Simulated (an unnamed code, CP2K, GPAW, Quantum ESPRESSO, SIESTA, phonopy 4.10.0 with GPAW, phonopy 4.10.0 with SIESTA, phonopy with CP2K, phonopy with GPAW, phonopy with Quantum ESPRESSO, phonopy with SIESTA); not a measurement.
# BaTiO3 (Pm-3m): zone-centre modes from displaced atoms, part 2 of 3

Wanted: relaxed cell and Γ modes of BaTiO3 (Pm-3m), from more than one program.

Quantum ESPRESSO 7.5; DFT LDA, scalar-relativistic, plane waves, JTH PAW pseudopotentials (first level; the others are named where they enter).

So far, highest optical zone-centre mode (no LO-TO term) (cm⁻¹): step 5 (from forces to phonons, Quantum ESPRESSO LDA (own cell)) 477.

### Step 7. From forces to phonons, GPAW LDA

Level of this step: DFT LDA, scalar-relativistic, plane waves, GPAW PAW setups (phonopy 4.10.0 with GPAW).

Contents of phonons.py:

```python
import numpy as np
import phonopy

ph = phonopy.load('phonopy_disp.yaml', produce_fc=False, is_nac=False)
f = np.load('forces.npy')
ph.forces = f - f.mean(axis=1, keepdims=True)
ph.produce_force_constants()
ph.symmetrize_force_constants()
ph.run_qpoints([[0, 0, 0]])
print('THz', np.round(ph.qpoints.frequencies[0], 3))
ph.set_irreps([0, 0, 0], degeneracy_tolerance=0.05)
ph.show_irreps()
```

On the command line:

```bash
> python phonons.py
```

Output:

```text
THz [-4.532 -4.532 -4.532  0.     0.     0.     5.534  5.534  5.534  8.615
  8.615  8.615 14.371 14.371 14.371]

-------------------------------
  Irreducible representations
-------------------------------
q-point: [0. 0. 0.]
Point group: m-3m
Point group at q-point: m-3m

Original rotation matrices:

     1         2         3         4         5         6
 --------  --------  --------  --------  --------  --------
  1  0  0  -1  0  0   0 -1  0   0  1  0  -1  0  0   1  0  0
  0  1  0   0 -1  0   1  0  0  -1  0  0   0 -1  0   0  1  0
  0  0  1   0  0 -1   0  0  1   0  0 -1   0  0  1   0  0 -1

     7         8         9        10        11        12
 --------  --------  --------  --------  --------  --------
  0  1  0   0 -1  0   1  0  0  -1  0  0   0 -1  0   0  1  0
 -1  0  0   1  0  0   0 -1  0   0  1  0  -1  0  0   1  0  0
  0  0  1   0  0 -1   0  0 -1   0  0  1   0  0 -1   0  0  1

    13        14        15        16        17        18
 --------  --------  --------  --------  --------  --------
 -1  0  0   1  0  0   0  1  0   0 -1  0   0  0  1   0  0 -1
  0  1  0   0 -1  0   1  0  0  -1  0  0   1  0  0  -1  0  0
  0  0 -1   0  0  1   0  0 -1   0  0  1   0  1  0   0 -1  0

    19        20        21        22        23        24
 --------  --------  --------  --------  --------  --------
  0  0  1   0  0 -1   0  0  1   0  0 -1   0  0  1   0  0 -1
  0 -1  0   0  1  0  -1  0  0   1  0  0   0  1  0   0 -1  0
  1  0  0  -1  0  0   0 -1  0   0  1  0  -1  0  0   1  0  0

    25        26        27        28        29        30
 --------  --------  --------  --------  --------  --------
  0  0 -1   0  0  1   0  0 -1   0  0  1   0  0 -1   0  0  1
  1  0  0  -1  0  0   0 -1  0   0  1  0  -1  0  0   1  0  0
  0 -1  0   0  1  0  -1  0  0   1  0  0   0  1  0   0 -1  0

    31        32        33        34        35        36
 --------  --------  --------  --------  --------  --------
  0  0 -1   0  0  1   0  1  0   0 -1  0   1  0  0  -1  0  0
[...]
37        38        39        40        41        42
 --------  --------  --------  --------  --------  --------
[...]
43        44        45        46        47        48
 --------  --------  --------  --------  --------  --------
[...]
Transformation matrix:

 1.000  0.000  0.000
 0.000  1.000  0.000
 0.000  0.000  1.000

Rotation matrices after transformation matrix:

     E         i        C4        S4       C4^2       sgh
 --------  --------  --------  --------  --------  --------
[...]
C4        S4       C4^2       sgh       C2        sgd
 --------  --------  --------  --------  --------  --------
[...]
C4^2       sgh       C2        sgd       C3        S6
 --------  --------  --------  --------  --------  --------
[...]
C2        sgd       C3        S6        C4        S4
 --------  --------  --------  --------  --------  --------
[...]
C3        S6        C2        sgd       C3        S6
 --------  --------  --------  --------  --------  --------
[...]
C4        S4        C3        S6        C4        S4
 --------  --------  --------  --------  --------  --------
[...]
0  1  0   0 -1  0   0  0  1   0  0 -1   0  0  1   0  0 -1
  1  0  0  -1  0  0   1  0  0  -1  0  0   0 -1  0   0  1  0

    C3        S6        C2        sgd       C3        S6
 --------  --------  --------  --------  --------  --------
  0 -1  0   0  1  0  -1  0  0   1  0  0   0 -1  0   0  1  0
  0  0  1   0  0 -1   0  0  1   0  0 -1   0  0 -1   0  0  1
 -1  0  0   1  0  0   0  1  0   0 -1  0   1  0  0  -1  0  0

    C2        sgd       C3        S6        C4        S4
 --------  --------  --------  --------  --------  --------
 -1  0  0   1  0  0   0  1  0   0 -1  0   1  0  0  -1  0  0
  0  0 -1   0  0  1   0  0 -1   0  0  1   0  0 -1   0  0  1
  0 -1  0   0  1  0  -1  0  0   1  0  0   0  1  0   0 -1  0

Character table:

  1 (  -4.532): T1u
    ( 3,   0.0) ( 3, 180.0) ( 1,   0.0) ( 1, 180.0) ( 1, 180.0) ( 1,   0.0)
    ( 1,   0.0) ( 1, 180.0) ( 1, 180.0) ( 1,   0.0) ( 1, 180.0) ( 1,   0.0)
    ( 1, 180.0) ( 1,   0.0) ( 1, 180.0) ( 1,   0.0) ( 0,   0.0) ( 0,   0.0)
    ( 1, 180.0) ( 1,   0.0) ( 0,   0.0) ( 0,   0.0) ( 1,   0.0) ( 1, 180.0)
    ( 0,   0.0) ( 0,   0.0) ( 1, 180.0) ( 1,   0.0) ( 0,   0.0) ( 0,   0.0)
    ( 1,   0.0) ( 1, 180.0) ( 0,   0.0) ( 0,   0.0) ( 1,   0.0) ( 1, 180.0)
    ( 0,   0.0) ( 0,   0.0) ( 1, 180.0) ( 1,   0.0) ( 0,   0.0) ( 0,   0.0)
    ( 1, 180.0) ( 1,   0.0) ( 0,   0.0) ( 0,   0.0) ( 1,   0.0) ( 1, 180.0)

  4 (  -0.000): T1u
    ( 3,   0.0) ( 3, 180.0) ( 1,   0.0) ( 1, 180.0) ( 1, 180.0) ( 1,   0.0)
    ( 1,   0.0) ( 1, 180.0) ( 1, 180.0) ( 1,   0.0) ( 1, 180.0) ( 1,   0.0)
    ( 1, 180.0) ( 1,   0.0) ( 1, 180.0) ( 1,   0.0) ( 0,   0.0) ( 0,   0.0)
    ( 1, 180.0) ( 1,   0.0) ( 0,   0.0) ( 0,   0.0) ( 1,   0.0) ( 1, 180.0)
    ( 0,   0.0) ( 0,   0.0) ( 1, 180.0) ( 1,   0.0) ( 0,   0.0) ( 0,   0.0)
    ( 1,   0.0) ( 1, 180.0) ( 0,   0.0) ( 0,   0.0) ( 1,   0.0) ( 1, 180.0)
    ( 0,   0.0) ( 0,   0.0) ( 1, 180.0) ( 1,   0.0) ( 0,   0.0) ( 0,   0.0)
    ( 1, 180.0) ( 1,   0.0) ( 0,   0.0) ( 0,   0.0) ( 1,   0.0) ( 1, 180.0)

  7 (   5.534): T1u
[...]
10 (   8.615): T2u
[...]
13 (  14.371): T1u
    ( 3,   0.0) ( 3, 180.0) ( 1,   0.0) ( 1, 180.0) ( 1, 180.0) ( 1,   0.0)
    ( 1,   0.0) ( 1, 180.0) ( 1, 180.0) ( 1,   0.0) ( 1, 180.0) ( 1,   0.0)
    ( 1, 180.0) ( 1,   0.0) ( 1, 180.0) ( 1,   0.0) ( 0,   0.0) ( 0,   0.0)
    ( 1, 180.0) ( 1,   0.0) ( 0,   0.0) ( 0,   0.0) ( 1,   0.0) ( 1, 180.0)
    ( 0,   0.0) ( 0,   0.0) ( 1, 180.0) ( 1,   0.0) ( 0,   0.0) ( 0,   0.0)
    ( 1,   0.0) ( 1, 180.0) ( 0,   0.0) ( 0,   0.0) ( 1,   0.0) ( 1, 180.0)
    ( 0,   0.0) ( 0,   0.0) ( 1, 180.0) ( 1,   0.0) ( 0,   0.0) ( 0,   0.0)
    ( 1, 180.0) ( 1,   0.0) ( 0,   0.0) ( 0,   0.0) ( 1,   0.0) ( 1, 180.0)
```

Worked out from the results:

```
highest optical zone-centre mode (no LO-TO term) : 479.4 cm⁻¹
lowest optical zone-centre mode                  : -151.2 cm⁻¹
```

No LO-TO term; unit eigenvectors of the mass-weighted matrix. The modes at Γ (shares of kinetic energy by element, %) (negative means imaginary):

| mode | frequency (cm⁻¹) | symmetry | Ba % | Ti % | O % |
| --- | --- | --- | --- | --- | --- |
| 1 | -151.2 | T1u | 0 | 46 | 54 |
| 2 | -151.2 | T1u | 0 | 46 | 54 |
| 3 | -151.2 | T1u | 0 | 46 | 54 |
| 4 | 0.0 | T1u | 59 | 21 | 21 |
| 5 | 0.0 | T1u | 59 | 21 | 21 |
| 6 | 0.0 | T1u | 59 | 21 | 21 |
| 7 | 184.6 | T1u | 41 | 31 | 27 |
| 8 | 184.6 | T1u | 41 | 31 | 27 |
| 9 | 184.6 | T1u | 41 | 31 | 27 |
| 10 | 287.4 | T2u | 0 | 0 | 100 |
| 11 | 287.4 | T2u | 0 | 0 | 100 |
| 12 | 287.4 | T2u | 0 | 0 | 100 |
| 13 | 479.4 | T1u | 0 | 2 | 98 |
| 14 | 479.4 | T1u | 0 | 2 | 98 |
| 15 | 479.4 | T1u | 0 | 2 | 98 |

The highest optical mode goes from 477.4 cm⁻¹ in the first level to 479.4 cm⁻¹ in the same cell.

### Step 8. Side by side: Quantum ESPRESSO LDA JTH PAW 50 (own cell) and GPAW LDA 650

Both runs label their modes, so like is set beside like.

Worked out from the results:

- root-mean-square difference: 4.22 cm⁻¹
- largest difference: 7.98 cm⁻¹

Optical modes, paired by symmetry label. Frequencies side by side, by row:

```csv
q (reciprocal lattice),mode,Quantum ESPRESSO LDA JTH PAW 50 (own cell) (cm⁻¹),GPAW LDA 650 (cm⁻¹)
0 0 0,1,-159.1,-151.2
0 0 0,2,-159.1,-151.2
0 0 0,3,-159.1,-151.2
0 0 0,7,185.6,184.6
0 0 0,8,185.6,184.6
0 0 0,9,185.6,184.6
0 0 0,10,289,287.4
0 0 0,11,289,287.4
0 0 0,12,289,287.4
0 0 0,13,477.4,479.4
0 0 0,14,477.4,479.4
0 0 0,15,477.4,479.4
```

The largest difference on the solved modes is 8.0 cm⁻¹, 1.7 % of the first level's highest frequency, on a mode that goes from 159i to 151i cm⁻¹.

### Step 9. Displaced cells, SIESTA LDA DZP

Strictly confined atomic orbitals (DZP) keep the basis small; forces then carry an error of the basis and a ripple from the real-space grid.

This step: DFT LDA, numerical atomic orbitals (DZP), PseudoDojo norm-conserving pseudopotentials converted to PSML (SIESTA 5.4.2).

Contents of forces.py:

```python
import os
import numpy as np
from ase.io import read, write
from ase.units import Rydberg
from ase.calculators.siesta import Siesta
from ase.calculators.siesta.parameters import Species
from glob import glob

def calculator(label):
    return Siesta(label='siesta', directory=label, command='mpirun -n 4 siesta < PREFIX.fdf > PREFIX.out', xc='PW92', basis_set='DZP',
                  energy_shift=0.02 * Rydberg, mesh_cutoff=800 * Rydberg, spin='non-polarized', pseudo_path=os.path.abspath('pseudo'), symlink_pseudos=True,
                  species=[Species(symbol=e, basis_set='DZP', pseudopotential=e + '.psml') for e in ['Ba', 'Ti', 'O']],
                  fdf_arguments={'kgrid.MonkhorstPack': ['6 0 0 0.0', '0 6 0 0.0', '0 0 6 0.0'], 'SCF.DM.Tolerance': 1e-6, 'MaxSCFIterations': 200, 'SCF.MustConverge': True,
                                 'ElectronicTemperature': '0.01 eV', 'SCF.Mixer.Weight': 0.2, 'SCF.Mixer.History': 8, 'Diag.ParallelOverK': True,
                                 'Grid.CellSampling': ['0.5 0.5 0.0', '0.5 0.0 0.5', '0.0 0.5 0.5']})

forces = []
for name in sorted(glob('POSCAR-*')):
    atoms = read(name, format='vasp')
    atoms.calc = calculator(name.replace('POSCAR', 'disp'))
    forces.append(atoms.get_forces())
    print(name, 'energy', round(atoms.get_potential_energy(), 6), 'eV  largest force', round(float(abs(forces[-1]).max()), 5), 'eV/A', flush=True)
np.save('forces.npy', np.array(forces))
```

Contents of POSCAR:

```
Ba Ti O 
 1.0000000000000000
     3.9445937000000000    0.0000000000000000    0.0000000000000000
     0.0000000000000000    3.9445937000000000    0.0000000000000000
     0.0000000000000000    0.0000000000000000    3.9445937000000000
 Ba  Ti  O  
   1   1   3
Direct
  0.5000000000000000  0.5000000000000000  0.5000000000000000
  0.0000000000000000  0.0000000000000000  0.0000000000000000
  0.5000000000000000  0.0000000000000000  0.0000000000000000
  0.0000000000000000  0.5000000000000000  0.0000000000000000
  0.0000000000000000  0.0000000000000000  0.5000000000000000
```

Contents of displace.py:

```python
import phonopy
from phonopy.interface.calculator import read_crystal_structure, write_supercells_with_displacements

cell, info = read_crystal_structure('POSCAR', interface_mode='vasp')
ph = phonopy.Phonopy(cell, supercell_matrix=[1, 1, 1], primitive_matrix='P')
ph.generate_displacements(distance=0.03)
write_supercells_with_displacements('vasp', ph.supercell, ph.supercells_with_displacements)
ph.save('phonopy_disp.yaml')
print(len(ph.supercells_with_displacements), 'displaced supercells of', len(ph.supercell), 'atoms')
```

On the command line:

```bash
> python displace.py
> python forces.py
```

Output:

```text
POSCAR-001 energy -3732.731891 eV  largest force 0.30623 eV/A
POSCAR-002 energy -3732.736899 eV  largest force 0.17291 eV/A
POSCAR-003 energy -3732.733821 eV  largest force 0.12912 eV/A
```

Numbers from this step:

```yaml
net_force_left_over_by_displaced_cell: 3.50e-4, 9.90e-4, 0.00257 eV/Å
```

The largest force components lie between 0.13 and 0.31 eV/Å.

### Step 10. Force constants by phonopy, SIESTA LDA DZP

phonons.py is that of step 7.

On the command line:

```bash
> python phonons.py
```

Output:

```text
THz [-7.092 -7.092 -7.092 -0.     0.     0.     6.648  6.648  6.648  9.174
  9.174  9.174 14.474 14.474 14.474]

-------------------------------
  Irreducible representations
-------------------------------
q-point: [0. 0. 0.]
Point group: m-3m
Point group at q-point: m-3m

Original rotation matrices:

     1         2         3         4         5         6
 --------  --------  --------  --------  --------  --------
  1  0  0  -1  0  0   0 -1  0   0  1  0  -1  0  0   1  0  0
  0  1  0   0 -1  0   1  0  0  -1  0  0   0 -1  0   0  1  0
  0  0  1   0  0 -1   0  0  1   0  0 -1   0  0  1   0  0 -1

     7         8         9        10        11        12
 --------  --------  --------  --------  --------  --------
[...]
13        14        15        16        17        18
 --------  --------  --------  --------  --------  --------
[...]
37        38        39        40        41        42
[...]
43        44        45        46        47        48
[...]
Transformation matrix:

 1.000  0.000  0.000
 0.000  1.000  0.000
[...]
C2        sgd       C3        S6        C4        S4
[...]
C3        S6        C2        sgd       C3        S6
[...]
C4        S4        C3        S6        C4        S4
[...]
C3        S6        C2        sgd       C3        S6
 --------  --------  --------  --------  --------  --------
[...]
C2        sgd       C3        S6        C4        S4
 --------  --------  --------  --------  --------  --------
[...]
0  0 -1   0  0  1   0  0 -1   0  0  1   0  0 -1   0  0  1
  0 -1  0   0  1  0  -1  0  0   1  0  0   0  1  0   0 -1  0

Character table:

  1 (  -7.092): T1u
    ( 3,   0.0) ( 3, 180.0) ( 1,   0.0) ( 1, 180.0) ( 1, 180.0) ( 1,   0.0)
    ( 1,   0.0) ( 1, 180.0) ( 1, 180.0) ( 1,   0.0) ( 1, 180.0) ( 1,   0.0)
    ( 1, 180.0) ( 1,   0.0) ( 1, 180.0) ( 1,   0.0) ( 0,   0.0) ( 0,   0.0)
[...]
4 (  -0.000): T1u
[...]
7 (   6.648): T1u
[...]
10 (   9.174): T2u
[...]
13 (  14.474): T1u
[...]
( 0,   0.0) ( 0,   0.0) ( 1, 180.0) ( 1,   0.0) ( 0,   0.0) ( 0,   0.0)
    ( 1, 180.0) ( 1,   0.0) ( 0,   0.0) ( 0,   0.0) ( 1,   0.0) ( 1, 180.0)
```

Worked out from the results:

| Quantity | Value |
| --- | --- |
| highest optical zone-centre mode (no LO-TO term) | 482.8 cm⁻¹ |
| lowest optical zone-centre mode | -236.6 cm⁻¹ |

No LO-TO term; unit eigenvectors of the mass-weighted matrix. The modes at Γ (shares of kinetic energy by element, %) (negative means imaginary):

| mode | frequency (cm⁻¹) | symmetry | Ba % | Ti % | O % |
| --- | --- | --- | --- | --- | --- |
| 1 | -236.6 | T1u | 0 | 46 | 54 |
| 2 | -236.6 | T1u | 0 | 46 | 54 |
| 3 | -236.6 | T1u | 0 | 46 | 54 |
| 4 | 0.0 | T1u | 59 | 21 | 21 |
| 5 | 0.0 | T1u | 59 | 21 | 21 |
| 6 | 0.0 | T1u | 59 | 21 | 21 |
| 7 | 221.8 | T1u | 41 | 31 | 28 |
| 8 | 221.8 | T1u | 41 | 31 | 28 |
| 9 | 221.8 | T1u | 41 | 31 | 28 |
| 10 | 306.0 | T2u | 0 | 0 | 100 |
| 11 | 306.0 | T2u | 0 | 0 | 100 |
| 12 | 306.0 | T2u | 0 | 0 | 100 |
| 13 | 482.8 | T1u | 0 | 3 | 97 |
| 14 | 482.8 | T1u | 0 | 3 | 97 |
| 15 | 482.8 | T1u | 0 | 3 | 97 |

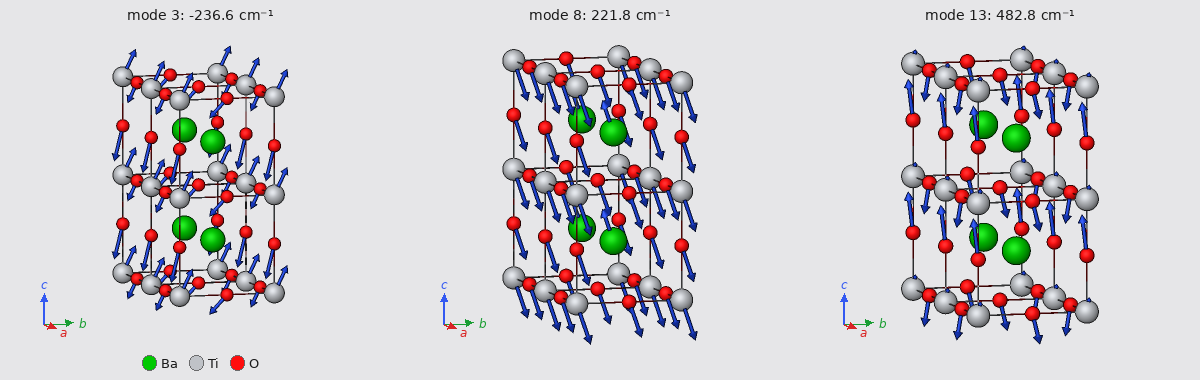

Displacement patterns of modes 3, 8 and 13 at Γ; arrows are exaggerated. 2×1×2 cells are drawn. Some periodic images of atoms are drawn too.

The highest optical mode goes from 477 cm⁻¹ in the first level to 483 cm⁻¹ in the same cell.

### Step 11. The two compared: Quantum ESPRESSO LDA JTH PAW 50 (own cell) and SIESTA LDA DZP

Worked out from the results:

* root-mean-square difference: 43.65 cm⁻¹
* largest difference: 77.42 cm⁻¹

Optical modes, paired by symmetry label. Frequencies side by side, by row:

```csv
q (reciprocal lattice),mode,Quantum ESPRESSO LDA JTH PAW 50 (own cell) (cm⁻¹),SIESTA LDA DZP (cm⁻¹)
0 0 0,1,-159.1,-236.6
0 0 0,2,-159.1,-236.6
0 0 0,3,-159.1,-236.6
0 0 0,7,185.6,221.8
0 0 0,8,185.6,221.8
0 0 0,9,185.6,221.8
0 0 0,10,289,306
0 0 0,11,289,306
0 0 0,12,289,306
0 0 0,13,477.4,482.8
0 0 0,14,477.4,482.8
0 0 0,15,477.4,482.8
```

The largest difference on the solved modes is 77.4 cm⁻¹, 16 % of the first level's highest frequency, on a mode that goes from 159i to 237i cm⁻¹.

### Step 12. Displaced cells, CP2K GFN1-xTB

Extended tight binding keeps a minimal basis and fitted matrix elements, to save cost against DFT; its parameters were fitted to molecules.

This step: GFN1-xTB tight binding, periodic (CP2K 2026.2).

Contents of forces.py:

```python
import os
import numpy as np
from ase.io import read, write
from ase.calculators.cp2k import CP2K
from glob import glob

INP = '''&FORCE_EVAL
 &DFT
  &QS
   METHOD xTB
   EPS_DEFAULT 1E-12
   &XTB
    GFN_TYPE 1
    DO_EWALD T
    CHECK_ATOMIC_CHARGES F
   &END
  &END
  &POISSON
   &EWALD
    EWALD_TYPE SPME
    ALPHA 1.0
    GMAX 75
   &END
  &END
  &KPOINTS
   SCHEME MONKHORST-PACK 6 6 6
   GAMMA_CENTERED T
  &END
  &SCF
   EPS_SCF 1E-6
   SCF_GUESS ATOMIC
   ADDED_MOS 10
   &DIAGONALIZATION
   &END
   &MIXING
    METHOD BROYDEN_MIXING
    ALPHA 0.2
    NBUFFER 10
   &END
   &SMEAR
    METHOD FERMI_DIRAC
    ELECTRONIC_TEMPERATURE 300
   &END
  &END
 &END
&END'''

def calculator(label):
    return CP2K(command='mpirun -n 4 cp2k.psmp -s', label=label, xc=None, basis_set=None, basis_set_file=None, potential_file=None,
                pseudo_potential=None, cutoff=None, max_scf=200, poisson_solver=None, stress_tensor=False, print_level='MEDIUM', inp=INP)

forces = []
for name in sorted(glob('POSCAR-*')):
    atoms = read(name, format='vasp')
    atoms.calc = calculator(name.replace('POSCAR', 'disp'))
    forces.append(atoms.get_forces())
    print(name, 'energy', round(atoms.get_potential_energy(), 6), 'eV  largest force', round(float(abs(forces[-1]).max()), 5), 'eV/A', flush=True)
    atoms.calc.close()
np.save('forces.npy', np.array(forces))
```

POSCAR is that of step 9.

displace.py is that of step 9.

On the command line:

```bash
> python displace.py
> python forces.py
```

Output:

```text
POSCAR-001 energy -441.153959 eV  largest force 0.26515 eV/A
POSCAR-002 energy -441.153849 eV  largest force 0.25219 eV/A
POSCAR-003 energy -441.15337 eV  largest force 0.24252 eV/A
```

Worked out from the results:

* net force left over, by displaced cell: 0, 0, 0 eV/Å

The largest force components lie between 0.24 and 0.27 eV/Å.

(Part 2 of 3 ends here.)

[Host names and launcher messages were left out of these logs when they were recorded.]

[Logs are printed without paths, hosts, clocks, repeated set-up lines and the standing remarks that a program may print on its own settings, such as how far it seeks lower states.]

[Hosts, paths, dates, database ids (printed as entryN), source tags and the programs' standing remarks are cut or masked in the printed files.]
